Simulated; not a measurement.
# AlH3 (triplet): correlated methods under varied settings at a displaced geometry (v2)

Aim: run AlH3 (triplet) at one geometry under a spread of methods and options, and see what each costs and gives.

Method: the settings change from run to run; program: unnamed code, Gaussian basis.

32 further runs of the same task are left out: 2 for a mislabelled method, 8 for a known fault of the program, 10 that didn't finish, 12 set aside as unsound or not needed.

### 1 The system

The geometry is a PBE0/def2-TZVP stationary point (not a proven minimum) with its atoms shifted at random (size 0.100 Å).

4 atoms, charge 0, spin multiplicity 3.

Atoms are counted from 1 here; the program's logs count them from 0.

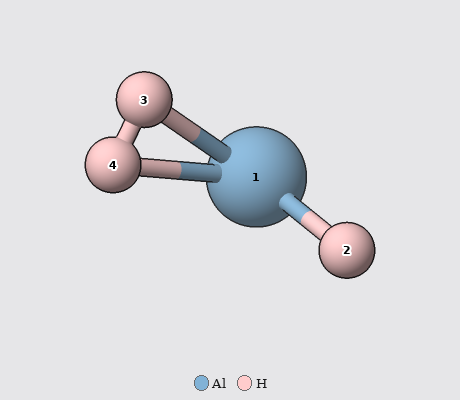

The geometry (aluminium light blue, hydrogen pink); atoms are numbered from 1 in the order of the file.

### 2 CCSD on ROHF/STO-3G

The input, in.yaml:

```yaml
crystal:
  periodic: [false, false, false]
  atoms:
    - {symbol: Al, position_ang: [0.008676, 0.077604, -0.096864]}
    - {symbol: H, position_ang: [-0.156198, -1.360844, -0.743619]}
    - {symbol: H, position_ang: [0.341072, -0.330632, 1.659174]}
    - {symbol: H, position_ang: [-0.417119, -0.385902, 1.677388]}
basis:
  gaussian: {orbitals: STO-3G}
magnetization: {spin_polarized: false, initial_magnetization: 2}
correlation: {method: ccsd, electrons: all}
```

The run is started by

```sh
$ dft run in.yaml --threads 1 --pin off --events-out ev --progress --plain --max-ram 2393MiB
```

The program printed:

```text
Functional definition: HF
  name "HF"
  cite "Fock, Z. Phys. 61, 126 (1930) doi:10.1007/BF01340294"
  parent pbe
  exchange = exact_x
  correlation = 0
128 factors; integrals over basis functions are off by at most 5.7e-5 eV
mean field evaluation 1: about -6543.3546 eV, gradient 5.9e0 eV
mean field evaluation 2: about -6543.3679 eV, gradient 5.9e0 eV
mean field evaluation 4: about -6544.2209 eV, gradient 6.3e-1 eV
mean field evaluation 8: about -6544.2268 eV, gradient 1.9e-4 eV
mean field evaluation 16: about -6540.8726 eV, gradient 3.9e-1 eV
mean field evaluation 32: about -6540.8703 eV, gradient 4.9e-2 eV
mean field -6544.22680852 eV, -240.4958993768 hartree, gradient 1.8e-6 eV, S^2 2.000000; 1 other end points of the search recorded, 0 dependent functions left out
determinant -6544.22680852 eV, -240.4958993768 hartree, with singles and doubles -6545.57437359 eV, -240.5454214796 hartree
determinant -6540.87020201 eV, -240.3725463629 hartree, with singles and doubles -6542.27099618 eV, -240.4240245992 hartree
reference -6544.22680852 eV, -240.4958993768 hartree; 9, 7 occupied and 3, 5 virtual orbitals, 128 factors
second order -0.90436039 eV of doubles, -0.00386546 eV of singles
cycle   1  -1.34755807 eV  change    7.0e-6 eV  update   2.4e-4
cycle   2  -1.34747920 eV  change    7.9e-5 eV  update   1.5e-4
cycle   3  -1.34748014 eV  change   -9.4e-7 eV  update   3.9e-5
cycle   4  -1.34748494 eV  change   -4.8e-6 eV  update   1.9e-5
cycle   5  -1.34749869 eV  change   -1.4e-5 eV  update   6.4e-6
Total energy: -6545.57430720 eV, -240.5454190402 hartree
```

Wall time 0.12 s (1 thread of Intel Xeon 6975P-C, shared host).

From the report: correlation -1.3475 eV; T1 0.009; largest double amplitude 0.07.

### 3 CASCI(2,3)/cc-pVDZ

Changes to in.yaml since step 2:

```diff
@@ -8,4 +8,4 @@
 basis:
-  gaussian: {orbitals: STO-3G}
+  gaussian: {orbitals: cc-pVDZ}
 magnetization: {spin_polarized: false, initial_magnetization: 2}
-correlation: {method: ccsd, electrons: all}
+correlation: {active_space: {window: {electrons: 2, orbitals: 3}, fixed_orbitals: true}}
```

The command is unchanged.

The program printed:

```text
Functional definition: HF
  name "HF"
  cite "Fock, Z. Phys. 61, 126 (1930) doi:10.1007/BF01340294"
  parent pbe
  exchange = exact_x
  correlation = 0
308 factors; integrals over basis functions are off by at most 1.4e-3 eV
mean field evaluation 1: about -6626.0029 eV, gradient 8.8e0 eV
mean field evaluation 2: about -6626.0051 eV, gradient 8.8e0 eV
mean field evaluation 4: about -6626.9897 eV, gradient 7.2e-1 eV
mean field evaluation 8: about -6627.0027 eV, gradient 1.5e-3 eV
mean field -6627.00271576 eV, -243.5378578604 hartree, gradient 2.9e-6 eV, S^2 2.000000; 0 other end points of the search recorded, 0 dependent functions left out
reference -6627.00271576 eV, -243.5378578604 hartree; 9, 7 occupied and 24, 26 virtual orbitals, 308 factors
state -6627.00271576 eV, -243.5378578604 hartree
Total energy: -6627.00271576 eV, -243.5378578604 hartree
```

It took 0.12 s on 1 thread of Intel Xeon 6975P-C, shared host.

From the report: 9 determinants; active occupations 1.00, 1.00, 0.00. With so small a space the active step adds no correlation: the energy is the mean field's.

### 4 MP2 on UHF/def2-SVPD

The input, in.yaml:

```yaml
crystal:
  periodic: [false, false, false]
  atoms:
    - {symbol: Al, position_ang: [0.008676, 0.077604, -0.096864]}
    - {symbol: H, position_ang: [-0.156198, -1.360844, -0.743619]}
    - {symbol: H, position_ang: [0.341072, -0.330632, 1.659174]}
    - {symbol: H, position_ang: [-0.417119, -0.385902, 1.677388]}
basis:
  gaussian: {orbitals: def2-SVPD, point_charges: [{charge: -0.50, position_ang: [3.603, 0.583, -0.970]}]}
magnetization: {spin_polarized: true, initial_magnetization: 2}
correlation: {method: mp2, electrons: all}
output: {forces: true}
```

The command is unchanged.

The program printed:

```text
Functional definition: HF
  name "HF"
  cite "Fock, Z. Phys. 61, 126 (1930) doi:10.1007/BF01340294"
  parent pbe
  exchange = exact_x
  correlation = 0
449 factors; integrals over basis functions are off by at most 1.4e-3 eV
mean field evaluation 1: about -6623.8814 eV, gradient 7.6e0 eV
mean field evaluation 2: about -6623.8824 eV, gradient 7.6e0 eV
mean field evaluation 4: about -6624.9137 eV, gradient 9.7e-1 eV
mean field evaluation 8: about -6624.9554 eV, gradient 6.7e-3 eV
mean field -6624.95540097 eV, -243.4626204297 hartree, gradient 5.8e-6 eV, S^2 2.003684; 0 other end points of the search recorded, 0 dependent functions left out
reference -6624.95540097 eV, -243.4626204297 hartree; 9, 7 occupied and 39, 41 virtual orbitals, 449 factors
second order -2.17910099 eV of doubles, -0.00000000 eV of singles
the calculation of the forces begins
Total energy: -6627.13450196 eV, -243.5427009139 hartree
Atom 0 at     0.008676     0.077604    -0.096864 Å, force     0.036067    -0.057274    -0.150040 eV/Å
Atom 1 at    -0.156198    -1.360844    -0.743619 Å, force     0.027084     0.089076     0.056883 eV/Å
Atom 2 at     0.341072    -0.330632     1.659174 Å, force     1.690572     0.018013     0.074104 eV/Å
Atom 3 at    -0.417119    -0.385902     1.677388 Å, force    -1.701852    -0.055034     0.026558 eV/Å
Dipole moment:     0.281929     0.139181     0.123355 e Å
```

Wall time 0.3 s (1 thread of Intel Xeon 6975P-C, shared host).

From the report: ⟨S²⟩ of the determinant 2.004 (pure triplet: 2.00).

### 5 CCSD(T) on UHF/cc-pVDZ

Changes to in.yaml since step 4:

```diff
@@ -8,5 +8,5 @@
 basis:
-  gaussian: {orbitals: def2-SVPD, point_charges: [{charge: -0.50, position_ang: [3.603, 0.583, -0.970]}]}
+  gaussian: {orbitals: cc-pVDZ}
 magnetization: {spin_polarized: true, initial_magnetization: 2}
-correlation: {method: mp2, electrons: all}
-output: {forces: true}
+correlation: {method: ccsd_t, electrons: outside_noble_gas}
+accuracy: high
```

The command is unchanged.

The program printed:

```text
Functional definition: HF
  name "HF"
  cite "Fock, Z. Phys. 61, 126 (1930) doi:10.1007/BF01340294"
  parent pbe
  exchange = exact_x
  correlation = 0
686 factors; integrals over basis functions are off by at most 3.7e-9 eV
mean field evaluation 1: about -6625.9771 eV, gradient 7.4e0 eV
mean field evaluation 2: about -6625.9799 eV, gradient 7.4e0 eV
mean field evaluation 4: about -6626.9872 eV, gradient 9.3e-1 eV
mean field evaluation 8: about -6627.0283 eV, gradient 4.4e-3 eV
mean field evaluation 16: about -6626.9830 eV, gradient 9.3e-1 eV
mean field evaluation 32: about -6624.2990 eV, gradient 5.1e-4 eV
mean field -6627.02834717 eV, -243.5387997973 hartree, gradient 3.8e-8 eV, S^2 2.003323; 1 other end points of the search recorded, 0 dependent functions left out
determinant -6627.02834717 eV, -243.5387997973 hartree, with singles and doubles -6629.45463182 eV, -243.6279641136 hartree
determinant -6624.29898436 eV, -243.4384975640 hartree, with singles and doubles -6626.70180125 eV, -243.5267994560 hartree
5 core orbitals not correlated: weight in the atoms' cores, before any rotation towards them, 1.000 or more for the frozen orbitals, at most 0.000 for the correlated occupied ones
reference -6627.02834717 eV, -243.5387997973 hartree; 4, 2 occupied and 24, 26 virtual orbitals, 686 factors
second order -1.83324345 eV of doubles, -0.00000000 eV of singles
cycle   1  -2.42644115 eV  change   -1.6e-4 eV  update   3.5e-4
cycle   2  -2.42656489 eV  change   -1.2e-4 eV  update   2.1e-4
cycle   3  -2.42657912 eV  change   -1.4e-5 eV  update   8.7e-5
cycle   4  -2.42654952 eV  change    3.0e-5 eV  update   3.7e-5
cycle   5  -2.42656889 eV  change   -1.9e-5 eV  update   1.1e-5
cycle   6  -2.42658184 eV  change   -1.3e-5 eV  update   3.0e-6
cycle   7  -2.42658442 eV  change   -2.6e-6 eV  update   1.1e-6
cycle   8  -2.42658391 eV  change    5.1e-7 eV  update   4.0e-7
cycle   9  -2.42658370 eV  change    2.2e-7 eV  update   1.1e-7
cycle  10  -2.42658369 eV  change    6.7e-9 eV  update   4.4e-8
cycle  11  -2.42658369 eV  change    5.6e-9 eV  update   2.3e-8
cycle  12  -2.42658369 eV  change   -7.1e-9 eV  update   1.5e-8
cycle  13  -2.42658361 eV  change    8.8e-8 eV  update   5.5e-8
cycle  14  -2.42658358 eV  change    2.2e-8 eV  update   1.9e-8
cycle  15  -2.42658358 eV  change   6.8e-10 eV  update   6.2e-9
cycle  16  -2.42658358 eV  change   -1.4e-9 eV  update   2.5e-9
cycle  17  -2.42658358 eV  change  -2.2e-10 eV  update  9.5e-10
cycle  18  -2.42658358 eV  change   5.3e-11 eV  update  4.3e-10
perturbative correction -0.03944731 eV, -0.0014496618 hartree
Total energy: -6629.49437806 eV, -243.6294247611 hartree
```

Wall time 0.6 s (1 thread of Intel Xeon 6975P-C, shared host).

From the report: ⟨S²⟩ of the determinant 2.003 (pure triplet: 2.00); correlation -2.4660 eV; T1 0.017; largest double amplitude 0.04.

### 6 CCSDT/6-31G

Changes to in.yaml since step 5:

```diff
@@ -8,5 +8,7 @@
 basis:
-  gaussian: {orbitals: cc-pVDZ}
+  gaussian: {orbitals: 6-31G}
 magnetization: {spin_polarized: true, initial_magnetization: 2}
-correlation: {method: ccsd_t, electrons: outside_noble_gas}
-accuracy: high
+hamiltonian: {xc: {name: r2SCAN}}
+correlation: {method: ccsdt, electrons: valence}
+scf: {omitted_lower_state_checks: [cluster_reference]}
+output: {forces: true}
```

Launched as before.

The program printed:

```text
Functional definition: r2SCAN
  name "r2SCAN"
  cite "Furness, Kaplan, Ning, Perdew & Sun, J. Phys. Chem. Lett. 11, 8208 (2020) doi:10.1021/acs.jpclett.0c02405"
  cite "Furness, Kaplan, Ning, Perdew & Sun, J. Phys. Chem. Lett. 11, 9248 (2020) doi:10.1021/acs.jpclett.0c03077"
  parent r2scan
  parameter k0 = 0.174
  parameter k1 = 0.065
  parameter a1 = 4.9479
  exchange = r2scan_x(k0 = k0, k1 = k1, a1 = a1)
  correlation = r2scan_c
these checks for a lower state are left out or cut short: cluster_reference
405 factors; integrals over basis functions are off by at most 1.1e-7 eV
mean field evaluation 1: about -6640.0392 eV, gradient 5.6e0 eV
mean field evaluation 2: about -6640.0320 eV, gradient 5.6e0 eV
mean field evaluation 4: about -6640.3863 eV, gradient 5.6e-1 eV
mean field evaluation 8: about -6640.3897 eV, gradient 1.7e-2 eV
mean field evaluation 16: about -6640.3897 eV, gradient 2.8e-6 eV
mean field -6640.38967829 eV, -244.0298196593 hartree, gradient 2.8e-6 eV, S^2 2.001062; 0 other end points of the search recorded, 0 dependent functions left out
5 core orbitals not correlated: weight in the atoms' cores, before any rotation towards them, 1.000 or more for the frozen orbitals, at most 0.000 for the correlated occupied ones
reference -6625.79489844 eV, -243.4934713927 hartree; 4, 2 occupied and 10, 12 virtual orbitals, 405 factors
second order -1.08539830 eV of doubles, -0.07730519 eV of singles
cycle   1  -1.45930490 eV  change   -3.0e-1 eV  update   4.9e-2
cycle   2  -1.62236218 eV  change   -1.6e-1 eV  update   2.2e-2
cycle   3  -1.62977252 eV  change   -7.4e-3 eV  update   5.7e-3
cycle   4  -1.63109514 eV  change   -1.3e-3 eV  update   1.8e-3
cycle   5  -1.63089039 eV  change    2.0e-4 eV  update   8.3e-4
cycle   6  -1.63110539 eV  change   -2.2e-4 eV  update   3.1e-4
cycle   7  -1.63123077 eV  change   -1.3e-4 eV  update   1.0e-4
cycle   8  -1.63120754 eV  change    2.3e-5 eV  update   4.2e-5
cycle   9  -1.63119314 eV  change    1.4e-5 eV  update   1.8e-5
cycle  10  -1.63119936 eV  change   -6.2e-6 eV  update   5.0e-6
cycle  11  -1.63120023 eV  change   -8.7e-7 eV  update   1.9e-6
cycle  12  -1.63119981 eV  change    4.1e-7 eV  update   7.2e-7
cycle  13  -1.63119922 eV  change    5.9e-7 eV  update   2.8e-7
the calculation of the forces begins
Total energy: -6627.42609766 eV, -243.5534168584 hartree
Atom 0 at     0.008676     0.077604    -0.096864 Å, force    -0.029471     0.787275    -0.956788 eV/Å
Atom 1 at    -0.156198    -1.360844    -0.743619 Å, force    -0.000799    -0.477755    -0.176082 eV/Å
Atom 2 at     0.341072    -0.330632     1.659174 Å, force     0.800299    -0.236366     0.650211 eV/Å
Atom 3 at    -0.417119    -0.385902     1.677388 Å, force    -0.770030    -0.073154     0.482659 eV/Å
Dipole moment:     0.021699     0.081209     0.273684 e Å
Checks for a lower state left out: cluster_reference
```

Run time: 1.6 s. Hardware: 1 thread of Intel Xeon 6975P-C, shared host.

From the report: ⟨S²⟩ of the determinant 2.001 (pure triplet: 2.00); correlation -1.6312 eV; T1 0.023; largest double amplitude 0.04. The orbitals are Kohn-Sham ones, so correlation energy and T1 don't compare with those on Hartree-Fock orbitals.

[end of part 1 of 2]
